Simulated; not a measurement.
# WH+ (septet): PBE, r2SCAN, PBE0 over a scan of the distance W1–H2, def2-TZVPP

How well do these functionals follow the top wave-function level for WH+ (septet) over a scan of the distance W1–H2?

The runs use an electronic-structure code, Gaussian basis; def2-TZVPP, all electrons in the functionals.

The runs, in order: PBE, r2SCAN, PBE0, at 1.629 Å; 1.821 Å; 2.059 Å; 2.209 Å; 2.495 Å; 2.835 Å; 3.300 Å; 3.835 Å; 4.556 Å; 5.679 Å; 6.877 Å.

14 further runs of the same task are left out: 14 that didn't finish. Runs told in other sessions of the task aren't counted.

## 1. The system

The geometry derives from a PBE0/def2-TZVP stationary point (not a proven minimum). One bond is set to the value named and the two fragments are kept rigid. No spin-orbit coupling is included. Elements past krypton take def2 core potentials.

2 atoms, charge 1, spin multiplicity 7.

Atoms are counted from 1 here; the program's logs count them from 0.

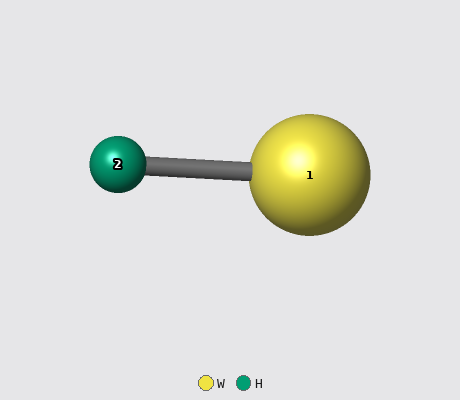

The geometry (tungsten yellow, hydrogen teal); atoms are numbered from 1 in the order of the file.

No dispersion term is added.

The geometry shown and the zero of energy belong to the point 2.059 Å. The yardstick, UCCSD(T), and other wave-function levels (R restricted, U unrestricted, valence and pair active spaces) come from earlier runs.

## 2. PBE, 1.629 Å

The input, in.yaml:

```yaml
crystal:
  periodic: [false, false, false]
  atoms:
    - {symbol: W, position_ang: [0.000000, 0.000000, 0.000000]}
    - {symbol: H, position_ang: [0.000000, 0.000000, 1.629000]}
basis:
  gaussian: {orbitals: def2-TZVPP}
total_charge: 1
magnetization: {spin_polarized: true, initial_magnetization: 6}
hamiltonian: {xc: {name: PBE}}
output: {orbitals: {seedname: orbitals}}
```

The run is started by

```
$ dft run in.yaml --threads 1 --pin off --events-out ev --progress --plain --max-ram 4096MiB --backend cpu
```

The program printed:

```text
Functional definition: PBE
  name "PBE"
  cite "Perdew, Burke & Ernzerhof, Phys. Rev. Lett. 77, 3865 (1996) doi:10.1103/PhysRevLett.77.3865"
  parent pbe
  parameter kappa = 0.804
  parameter beta = 0.06672455060314922
  exchange = pbe_x(kappa = kappa, mu = beta*pi^2/3)
  correlation = pbe_c(beta = beta)
394 factors; their error is unknown
mean field evaluation 1: about -1824.2805 eV, gradient 2.6e1 eV
mean field evaluation 2: about -1823.1391 eV, gradient 3.0e1 eV
mean field evaluation 4: about -1827.7597 eV, gradient 1.1e0 eV
mean field evaluation 8: about -1827.7619 eV, gradient 3.0e-2 eV
mean field -1827.76190268 eV, -67.1690110220 hartree, gradient 3.8e-5 eV, S^2 12.000681; 0 other end points of the search recorded, 0 dependent functions left out
reference -1827.76194595 eV, -67.1690126122 hartree; 10, 4 occupied and 60, 66 virtual orbitals, 394 factors
Total energy: -1827.76194595 eV, -67.1690126122 hartree
```

It took 0.97 s on 1 thread of AMD EPYC 7R13, shared host.

From the report: ⟨S²⟩ of the determinant 12.001 (pure septet: 12.00).

## 3. PBE, 1.821 Å

Changes to in.yaml since step 2:

```diff
@@ -4,3 +4,3 @@
     - {symbol: W, position_ang: [0.000000, 0.000000, 0.000000]}
-    - {symbol: H, position_ang: [0.000000, 0.000000, 1.629000]}
+    - {symbol: H, position_ang: [0.000000, 0.000000, 1.821000]}
 basis:
```

The command is unchanged.

The program printed, shortened:

```text
Functional definition: PBE
  name "PBE"
  cite "Perdew, Burke & Ernzerhof, Phys. Rev. Lett. 77, 3865 (1996) doi:10.1103/PhysRevLett.77.3865"
  parent pbe
[...]
394 factors; their error is unknown
[...]
mean field -1828.27119497 eV, -67.1877271683 hartree, gradient 3.8e-5 eV, S^2 12.000670; 0 other end points of the search recorded, 0 dependent functions left out
reference -1828.27123760 eV, -67.1877287349 hartree; 10, 4 occupied and 60, 66 virtual orbitals, 394 factors
Total energy: -1828.27123760 eV, -67.1877287349 hartree
```

Run time: 0.9 s. Hardware: 1 thread of AMD EPYC 7R13, shared host.

From the report: ⟨S²⟩ of the determinant 12.001 (pure septet: 12.00).

## 4. PBE, 2.059 Å

Changes to in.yaml since step 3:

```diff
@@ -4,3 +4,3 @@
     - {symbol: W, position_ang: [0.000000, 0.000000, 0.000000]}
-    - {symbol: H, position_ang: [0.000000, 0.000000, 1.821000]}
+    - {symbol: H, position_ang: [0.000000, 0.000000, 2.059000]}
 basis:
```

The command is unchanged.

The program printed, shortened:

```text
Functional definition: PBE
  name "PBE"
  cite "Perdew, Burke & Ernzerhof, Phys. Rev. Lett. 77, 3865 (1996) doi:10.1103/PhysRevLett.77.3865"
  parent pbe
[...]
394 factors; their error is unknown
[...]
mean field -1828.42771859 eV, -67.1934793053 hartree, gradient 1.5e-5 eV, S^2 12.000670; 0 other end points of the search recorded, 0 dependent functions left out
reference -1828.42776080 eV, -67.1934808565 hartree; 10, 4 occupied and 60, 66 virtual orbitals, 394 factors
Total energy: -1828.42776080 eV, -67.1934808565 hartree
```

Run time: 1 s. Hardware: 1 thread of AMD EPYC 7R13, shared host.

From the report: ⟨S²⟩ of the determinant 12.001 (pure septet: 12.00).

## 5. PBE, 2.209 Å

Changes to in.yaml since step 4:

```diff
@@ -4,3 +4,3 @@
     - {symbol: W, position_ang: [0.000000, 0.000000, 0.000000]}
-    - {symbol: H, position_ang: [0.000000, 0.000000, 2.059000]}
+    - {symbol: H, position_ang: [0.000000, 0.000000, 2.209000]}
 basis:
```

Same command.

The program printed, shortened:

```text
Functional definition: PBE
  name "PBE"
  cite "Perdew, Burke & Ernzerhof, Phys. Rev. Lett. 77, 3865 (1996) doi:10.1103/PhysRevLett.77.3865"
  parent pbe
[...]
394 factors; their error is unknown
[...]
mean field -1828.40348098 eV, -67.1925885897 hartree, gradient 5.7e-5 eV, S^2 12.000673; 3 other end points of the search recorded, 0 dependent functions left out
reference -1828.40352312 eV, -67.1925901382 hartree; 10, 4 occupied and 60, 66 virtual orbitals, 394 factors
Total energy: -1828.40352312 eV, -67.1925901382 hartree
```

It took 3.1 s on 1 thread of AMD EPYC 7R13, shared host.

From the report: ⟨S²⟩ of the determinant 12.001 (pure septet: 12.00).

From 2.059 Å: +0.6 kcal/mol.

## 6. PBE, 2.495 Å

Changes to in.yaml since step 5:

```diff
@@ -4,3 +4,3 @@
     - {symbol: W, position_ang: [0.000000, 0.000000, 0.000000]}
-    - {symbol: H, position_ang: [0.000000, 0.000000, 2.209000]}
+    - {symbol: H, position_ang: [0.000000, 0.000000, 2.495000]}
 basis:
```

Launched as before.

The program printed, shortened:

```text
Functional definition: PBE
  name "PBE"
  cite "Perdew, Burke & Ernzerhof, Phys. Rev. Lett. 77, 3865 (1996) doi:10.1103/PhysRevLett.77.3865"
  parent pbe
[...]
394 factors; their error is unknown
[...]
mean field -1828.27257884 eV, -67.1877780248 hartree, gradient 1.0e-5 eV, S^2 12.000685; 13 other end points of the search recorded, 0 dependent functions left out
reference -1828.27262142 eV, -67.1877795894 hartree; 10, 4 occupied and 60, 66 virtual orbitals, 394 factors
Total energy: -1828.27262142 eV, -67.1877795894 hartree
```

Wall time 8 s (1 thread of AMD EPYC 7R13, shared host).

From the report: ⟨S²⟩ of the determinant 12.001 (pure septet: 12.00).

From 2.059 Å: +3.6 kcal/mol.

## 7. PBE, 2.835 Å

Changes to in.yaml since step 6:

```diff
@@ -4,3 +4,3 @@
     - {symbol: W, position_ang: [0.000000, 0.000000, 0.000000]}
-    - {symbol: H, position_ang: [0.000000, 0.000000, 2.495000]}
+    - {symbol: H, position_ang: [0.000000, 0.000000, 2.835000]}
 basis:
```

The command is unchanged.

The program printed, shortened:

```text
Functional definition: PBE
  name "PBE"
  cite "Perdew, Burke & Ernzerhof, Phys. Rev. Lett. 77, 3865 (1996) doi:10.1103/PhysRevLett.77.3865"
  parent pbe
[...]
394 factors; their error is unknown
[...]
mean field -1828.11514347 eV, -67.1819923816 hartree, gradient 1.2e-6 eV, S^2 12.000703; 10 other end points of the search recorded, 0 dependent functions left out
reference -1828.11518743 eV, -67.1819939973 hartree; 10, 4 occupied and 60, 66 virtual orbitals, 394 factors
Total energy: -1828.11518743 eV, -67.1819939973 hartree
```

Run time: 6.5 s. Hardware: 1 thread of AMD EPYC 7R13, shared host.

From the report: ⟨S²⟩ of the determinant 12.001 (pure septet: 12.00).

From 2.059 Å: +7.2 kcal/mol.

## 8. PBE, 3.300 Å

Changes to in.yaml since step 7:

```diff
@@ -4,3 +4,3 @@
     - {symbol: W, position_ang: [0.000000, 0.000000, 0.000000]}
-    - {symbol: H, position_ang: [0.000000, 0.000000, 2.835000]}
+    - {symbol: H, position_ang: [0.000000, 0.000000, 3.300000]}
 basis:
```

The command is unchanged.

The program printed, shortened:

```text
Functional definition: PBE
  name "PBE"
  cite "Perdew, Burke & Ernzerhof, Phys. Rev. Lett. 77, 3865 (1996) doi:10.1103/PhysRevLett.77.3865"
  parent pbe
[...]
394 factors; their error is unknown
[...]
mean field -1827.98584490 eV, -67.1772407467 hartree, gradient 2.0e-6 eV, S^2 12.000723; 11 other end points of the search recorded, 0 dependent functions left out
reference -1827.98589061 eV, -67.1772424268 hartree; 10, 4 occupied and 60, 66 virtual orbitals, 394 factors
Total energy: -1827.98589061 eV, -67.1772424268 hartree
```

Wall time 8.5 s (1 thread of AMD EPYC 7R13, shared host).

From the report: ⟨S²⟩ of the determinant 12.001 (pure septet: 12.00).

From 2.059 Å: +10.2 kcal/mol.

## 9. PBE, 3.835 Å

Changes to in.yaml since step 8:

```diff
@@ -4,3 +4,3 @@
     - {symbol: W, position_ang: [0.000000, 0.000000, 0.000000]}
-    - {symbol: H, position_ang: [0.000000, 0.000000, 3.300000]}
+    - {symbol: H, position_ang: [0.000000, 0.000000, 3.835000]}
 basis:
```

Launched as before.

The program printed, shortened:

```text
Functional definition: PBE
  name "PBE"
  cite "Perdew, Burke & Ernzerhof, Phys. Rev. Lett. 77, 3865 (1996) doi:10.1103/PhysRevLett.77.3865"
  parent pbe
[...]
394 factors; their error is unknown
[...]
mean field -1827.93220978 eV, -67.1752696924 hartree, gradient 3.1e-6 eV, S^2 12.000711; 17 other end points of the search recorded, 0 dependent functions left out
reference -1827.93225644 eV, -67.1752714073 hartree; 10, 4 occupied and 60, 66 virtual orbitals, 394 factors
Total energy: -1827.93225644 eV, -67.1752714073 hartree
```

It took 12 s on 1 thread of AMD EPYC 7R13, shared host.

From the report: ⟨S²⟩ of the determinant 12.001 (pure septet: 12.00).

From 2.059 Å: +11.4 kcal/mol.

## 10. PBE, 4.556 Å

Changes to in.yaml since step 9:

```diff
@@ -4,3 +4,3 @@
     - {symbol: W, position_ang: [0.000000, 0.000000, 0.000000]}
-    - {symbol: H, position_ang: [0.000000, 0.000000, 3.835000]}
+    - {symbol: H, position_ang: [0.000000, 0.000000, 4.556000]}
 basis:
```

Launched as before.

The program printed, shortened:

```text
Functional definition: PBE
  name "PBE"
  cite "Perdew, Burke & Ernzerhof, Phys. Rev. Lett. 77, 3865 (1996) doi:10.1103/PhysRevLett.77.3865"
  parent pbe
[...]
394 factors; their error is unknown
[...]
mean field -1827.92854580 eV, -67.1751350436 hartree, gradient 8.2e-7 eV, S^2 12.000714; 19 other end points of the search recorded, 0 dependent functions left out
reference -1827.92859543 eV, -67.1751368677 hartree; 10, 4 occupied and 60, 66 virtual orbitals, 394 factors
Total energy: -1827.92859543 eV, -67.1751368677 hartree
```

It took 15 s on 1 thread of AMD EPYC 7R13, shared host.

From the report: ⟨S²⟩ of the determinant 12.001 (pure septet: 12.00).

From 2.059 Å: +11.5 kcal/mol.

## 11. PBE, 5.679 Å

Changes to in.yaml since step 10:

```diff
@@ -4,3 +4,3 @@
     - {symbol: W, position_ang: [0.000000, 0.000000, 0.000000]}
-    - {symbol: H, position_ang: [0.000000, 0.000000, 4.556000]}
+    - {symbol: H, position_ang: [0.000000, 0.000000, 5.679000]}
 basis:
```

The command is unchanged.

The program printed, shortened:

```text
Functional definition: PBE
  name "PBE"
  cite "Perdew, Burke & Ernzerhof, Phys. Rev. Lett. 77, 3865 (1996) doi:10.1103/PhysRevLett.77.3865"
  parent pbe
[...]
394 factors; their error is unknown
[...]
mean field -1827.97119412 eV, -67.1767023404 hartree, gradient 1.9e-6 eV, S^2 12.000711; 16 other end points of the search recorded, 0 dependent functions left out
reference -1827.97124818 eV, -67.1767043272 hartree; 10, 4 occupied and 60, 66 virtual orbitals, 394 factors
Total energy: -1827.97124818 eV, -67.1767043272 hartree
```

Run time: 15 s. Hardware: 1 thread of AMD EPYC 7R13, shared host.

From the report: ⟨S²⟩ of the determinant 12.001 (pure septet: 12.00).

From 2.059 Å: +10.5 kcal/mol.

## 12. PBE, 6.877 Å

Changes to in.yaml since step 11:

```diff
@@ -4,3 +4,3 @@
     - {symbol: W, position_ang: [0.000000, 0.000000, 0.000000]}
-    - {symbol: H, position_ang: [0.000000, 0.000000, 5.679000]}
+    - {symbol: H, position_ang: [0.000000, 0.000000, 6.877000]}
 basis:
```

Same command.

The program printed, shortened:

```text
Functional definition: PBE
  name "PBE"
  cite "Perdew, Burke & Ernzerhof, Phys. Rev. Lett. 77, 3865 (1996) doi:10.1103/PhysRevLett.77.3865"
  parent pbe
[...]
394 factors; their error is unknown
[...]
mean field -1828.02374416 eV, -67.1786335190 hartree, gradient 2.3e-6 eV, S^2 12.000708; 20 other end points of the search recorded, 0 dependent functions left out
reference -1828.02380386 eV, -67.1786357127 hartree; 10, 4 occupied and 60, 66 virtual orbitals, 394 factors
Total energy: -1828.02380386 eV, -67.1786357127 hartree
```

Wall time 27 s (1 thread of AMD EPYC 7R13, shared host).

From the report: ⟨S²⟩ of the determinant 12.001 (pure septet: 12.00).

From 2.059 Å: +9.3 kcal/mol.

## 13. r2SCAN, 1.629 Å

The input, in.yaml:

```yaml
crystal:
  periodic: [false, false, false]
  atoms:
    - {symbol: W, position_ang: [0.000000, 0.000000, 0.000000]}
    - {symbol: H, position_ang: [0.000000, 0.000000, 1.629000]}
basis:
  gaussian: {orbitals: def2-TZVPP}
total_charge: 1
magnetization: {spin_polarized: true, initial_magnetization: 6}
hamiltonian: {xc: {name: r2SCAN}}
output: {forces: true}
```

Same command.

The program printed, shortened:

```text
Functional definition: r2SCAN
  name "r2SCAN"
  cite "Furness, Kaplan, Ning, Perdew & Sun, J. Phys. Chem. Lett. 11, 8208 (2020) doi:10.1021/acs.jpclett.0c02405"
  cite "Furness, Kaplan, Ning, Perdew & Sun, J. Phys. Chem. Lett. 11, 9248 (2020) doi:10.1021/acs.jpclett.0c03077"
  parent r2scan
[...]
394 factors; their error is unknown
[...]
mean field -1828.32643352 eV, -67.1897571478 hartree, gradient 4.4e-5 eV, S^2 12.001788; 0 other end points of the search recorded, 0 dependent functions left out
[...]
reference -1828.32644854 eV, -67.1897576998 hartree; 10, 4 occupied and 60, 66 virtual orbitals, 394 factors
Total energy: -1828.32644854 eV, -67.1897576998 hartree
Atom 0 at     0.000000     0.000000     0.000000 Å, force    -0.000000     0.000000    -3.971104 eV/Å
Atom 1 at     0.000000     0.000000     1.629000 Å, force     0.000000    -0.000000     3.971104 eV/Å
Dipole moment:    -0.000000    -0.000000     0.143023 e Å
```

Wall time 2 s (1 thread of AMD EPYC 7R13, shared host).

From the report: ⟨S²⟩ of the determinant 12.002 (pure septet: 12.00).

## 14. r2SCAN, 1.821 Å

Changes to in.yaml since step 13:

```diff
@@ -4,3 +4,3 @@
     - {symbol: W, position_ang: [0.000000, 0.000000, 0.000000]}
-    - {symbol: H, position_ang: [0.000000, 0.000000, 1.629000]}
+    - {symbol: H, position_ang: [0.000000, 0.000000, 1.821000]}
 basis:
```

The command is unchanged.

The program printed, shortened:

```text
Functional definition: r2SCAN
  name "r2SCAN"
  cite "Furness, Kaplan, Ning, Perdew & Sun, J. Phys. Chem. Lett. 11, 8208 (2020) doi:10.1021/acs.jpclett.0c02405"
  cite "Furness, Kaplan, Ning, Perdew & Sun, J. Phys. Chem. Lett. 11, 9248 (2020) doi:10.1021/acs.jpclett.0c03077"
  parent r2scan
[...]
394 factors; their error is unknown
[...]
mean field -1828.81038500 eV, -67.2075420367 hartree, gradient 4.2e-5 eV, S^2 12.001802; 0 other end points of the search recorded, 0 dependent functions left out
[...]
reference -1828.81039985 eV, -67.2075425822 hartree; 10, 4 occupied and 60, 66 virtual orbitals, 394 factors
Total energy: -1828.81039985 eV, -67.2075425822 hartree
Atom 0 at     0.000000     0.000000     0.000000 Å, force     0.000000    -0.000000    -1.374856 eV/Å
Atom 1 at     0.000000     0.000000     1.821000 Å, force    -0.000000     0.000000     1.374856 eV/Å
Dipole moment:    -0.000000    -0.000000     0.211460 e Å
```

Wall time 1.9 s (1 thread of AMD EPYC 7R13, shared host).

From the report: ⟨S²⟩ of the determinant 12.002 (pure septet: 12.00).

## 15. r2SCAN, 2.059 Å

Changes to in.yaml since step 14:

```diff
@@ -4,3 +4,3 @@
     - {symbol: W, position_ang: [0.000000, 0.000000, 0.000000]}
-    - {symbol: H, position_ang: [0.000000, 0.000000, 1.821000]}
+    - {symbol: H, position_ang: [0.000000, 0.000000, 2.059000]}
 basis:
```

Launched as before.

The program printed, shortened:

```text
Functional definition: r2SCAN
  name "r2SCAN"
  cite "Furness, Kaplan, Ning, Perdew & Sun, J. Phys. Chem. Lett. 11, 8208 (2020) doi:10.1021/acs.jpclett.0c02405"
  cite "Furness, Kaplan, Ning, Perdew & Sun, J. Phys. Chem. Lett. 11, 9248 (2020) doi:10.1021/acs.jpclett.0c03077"
  parent r2scan
[...]
394 factors; their error is unknown
[...]
mean field -1828.94286331 eV, -67.2124105245 hartree, gradient 8.9e-5 eV, S^2 12.001831; 0 other end points of the search recorded, 0 dependent functions left out
[...]
reference -1828.94287809 eV, -67.2124110679 hartree; 10, 4 occupied and 60, 66 virtual orbitals, 394 factors
Total energy: -1828.94287809 eV, -67.2124110679 hartree
Atom 0 at     0.000000     0.000000     0.000000 Å, force     0.000000    -0.000000     0.030549 eV/Å
Atom 1 at     0.000000     0.000000     2.059000 Å, force    -0.000000     0.000000    -0.030549 eV/Å
Dipole moment:     0.000000     0.000000     0.279071 e Å
```

Run time: 2 s. Hardware: 1 thread of AMD EPYC 7R13, shared host.

From the report: ⟨S²⟩ of the determinant 12.002 (pure septet: 12.00).

## 16. r2SCAN, 2.209 Å

The input, in.yaml:

```yaml
crystal:
  periodic: [false, false, false]
  atoms:
    - {symbol: W, position_ang: [0.000000, 0.000000, 0.000000]}
    - {symbol: H, position_ang: [0.000000, 0.000000, 2.209000]}
basis:
  gaussian: {orbitals: def2-TZVPP}
total_charge: 1
magnetization: {spin_polarized: true, initial_magnetization: 6}
hamiltonian: {xc: {name: r2SCAN}}
```

The command is unchanged.

The program printed, shortened:

```text
Functional definition: r2SCAN
  name "r2SCAN"
  cite "Furness, Kaplan, Ning, Perdew & Sun, J. Phys. Chem. Lett. 11, 8208 (2020) doi:10.1021/acs.jpclett.0c02405"
  cite "Furness, Kaplan, Ning, Perdew & Sun, J. Phys. Chem. Lett. 11, 9248 (2020) doi:10.1021/acs.jpclett.0c03077"
  parent r2scan
[...]
394 factors; their error is unknown
[...]
mean field -1828.90858085 eV, -67.2111506676 hartree, gradient 5.2e-5 eV, S^2 12.001851; 1 other end points of the search recorded, 0 dependent functions left out
reference -1828.90859557 eV, -67.2111512083 hartree; 10, 4 occupied and 60, 66 virtual orbitals, 394 factors
Total energy: -1828.90859557 eV, -67.2111512083 hartree
```

Wall time 2.1 s (1 thread of AMD EPYC 7R13, shared host).

From the report: ⟨S²⟩ of the determinant 12.002 (pure septet: 12.00).

From 2.059 Å: +0.8 kcal/mol.

## 17. r2SCAN, 2.495 Å

Changes to in.yaml since step 16:

```diff
@@ -4,3 +4,3 @@
     - {symbol: W, position_ang: [0.000000, 0.000000, 0.000000]}
-    - {symbol: H, position_ang: [0.000000, 0.000000, 2.209000]}
+    - {symbol: H, position_ang: [0.000000, 0.000000, 2.495000]}
 basis:
```

Same command.

The program printed, shortened:

```text
Functional definition: r2SCAN
  name "r2SCAN"
  cite "Furness, Kaplan, Ning, Perdew & Sun, J. Phys. Chem. Lett. 11, 8208 (2020) doi:10.1021/acs.jpclett.0c02405"
  cite "Furness, Kaplan, Ning, Perdew & Sun, J. Phys. Chem. Lett. 11, 9248 (2020) doi:10.1021/acs.jpclett.0c03077"
  parent r2scan
[...]
394 factors; their error is unknown
[...]
mean field -1828.76728129 eV, -67.2059580045 hartree, gradient 9.1e-6 eV, S^2 12.001890; 12 other end points of the search recorded, 0 dependent functions left out
reference -1828.76729600 eV, -67.2059585452 hartree; 10, 4 occupied and 60, 66 virtual orbitals, 394 factors
Total energy: -1828.76729600 eV, -67.2059585452 hartree
```

Run time: 14 s. Hardware: 1 thread of AMD EPYC 7R13, shared host.

From the report: ⟨S²⟩ of the determinant 12.002 (pure septet: 12.00).

From 2.059 Å: +4.0 kcal/mol.

## 18. r2SCAN, 2.835 Å

Changes to in.yaml since step 17:

```diff
@@ -4,3 +4,3 @@
     - {symbol: W, position_ang: [0.000000, 0.000000, 0.000000]}
-    - {symbol: H, position_ang: [0.000000, 0.000000, 2.495000]}
+    - {symbol: H, position_ang: [0.000000, 0.000000, 2.835000]}
 basis:
```

The command is unchanged.

The program printed, shortened:

```text
Functional definition: r2SCAN
  name "r2SCAN"
  cite "Furness, Kaplan, Ning, Perdew & Sun, J. Phys. Chem. Lett. 11, 8208 (2020) doi:10.1021/acs.jpclett.0c02405"
  cite "Furness, Kaplan, Ning, Perdew & Sun, J. Phys. Chem. Lett. 11, 9248 (2020) doi:10.1021/acs.jpclett.0c03077"
  parent r2scan
[...]
394 factors; their error is unknown
[...]
mean field -1828.60134852 eV, -67.1998600878 hartree, gradient 1.2e-5 eV, S^2 12.001930; 12 other end points of the search recorded, 0 dependent functions left out
reference -1828.60136352 eV, -67.1998606387 hartree; 10, 4 occupied and 60, 66 virtual orbitals, 394 factors
Total energy: -1828.60136352 eV, -67.1998606387 hartree
```

Run time: 16 s. Hardware: 1 thread of AMD EPYC 7R13, shared host.

From the report: ⟨S²⟩ of the determinant 12.002 (pure septet: 12.00).

From 2.059 Å: +7.9 kcal/mol.

## 19. r2SCAN, 3.300 Å

Changes to in.yaml since step 18:

```diff
@@ -4,3 +4,3 @@
     - {symbol: W, position_ang: [0.000000, 0.000000, 0.000000]}
-    - {symbol: H, position_ang: [0.000000, 0.000000, 2.835000]}
+    - {symbol: H, position_ang: [0.000000, 0.000000, 3.300000]}
 basis:
```

Launched as before.

The program printed, shortened:

```text
Functional definition: r2SCAN
  name "r2SCAN"
  cite "Furness, Kaplan, Ning, Perdew & Sun, J. Phys. Chem. Lett. 11, 8208 (2020) doi:10.1021/acs.jpclett.0c02405"
  cite "Furness, Kaplan, Ning, Perdew & Sun, J. Phys. Chem. Lett. 11, 9248 (2020) doi:10.1021/acs.jpclett.0c03077"
  parent r2scan
[...]
394 factors; their error is unknown
[...]
mean field -1828.45119113 eV, -67.1943419054 hartree, gradient 2.9e-6 eV, S^2 12.001963; 12 other end points of the search recorded, 0 dependent functions left out
reference -1828.45120670 eV, -67.1943424773 hartree; 10, 4 occupied and 60, 66 virtual orbitals, 394 factors
Total energy: -1828.45120670 eV, -67.1943424773 hartree
```

Run time: 20 s. Hardware: 1 thread of AMD EPYC 7R13, shared host.

From the report: ⟨S²⟩ of the determinant 12.002 (pure septet: 12.00).

From 2.059 Å: +11.3 kcal/mol.

(Part 1 of 3 ends here.)
